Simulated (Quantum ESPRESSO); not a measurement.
# Atoms in TaCo₂

TaCo₂ in the cubic space group Fd3̄m, a = 6.636 Å. The picture shows the structure after relaxing cell and atoms with vdW-DF in Quantum ESPRESSO.

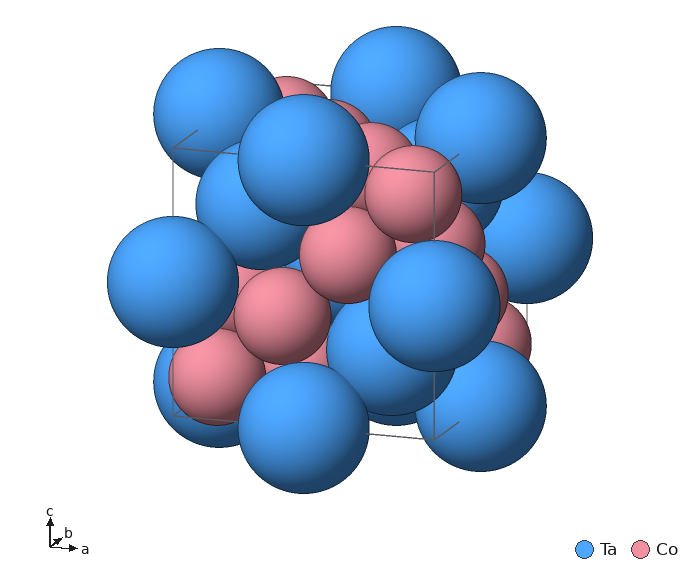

Balls are drawn so that nearest neighbours touch.

Each Ta has twelve Co and four Ta neighbours, twelve at 2.75 Å and four at 2.87 Å. Around each Co lie six Ta and six Co, at the corners of a distorted icosahedron, six at 2.35 Å and six at 2.75 Å.

With 8 formula units in a cell of 292.3 Å³ the density is 13.58 g/cm³.

Cost of the run (Quantum ESPRESSO's pw.x, cell relaxation, vdW-DF-cx, spin-polarised, TaCo2, 6 atoms, k-mesh 6×6×6, cutoff 612.3 eV): 3.4 min of wall time on 8 MPI ranks of Arm Neoverse V2, shared host.

[This study's Quantum ESPRESSO runs used version 7.5.]
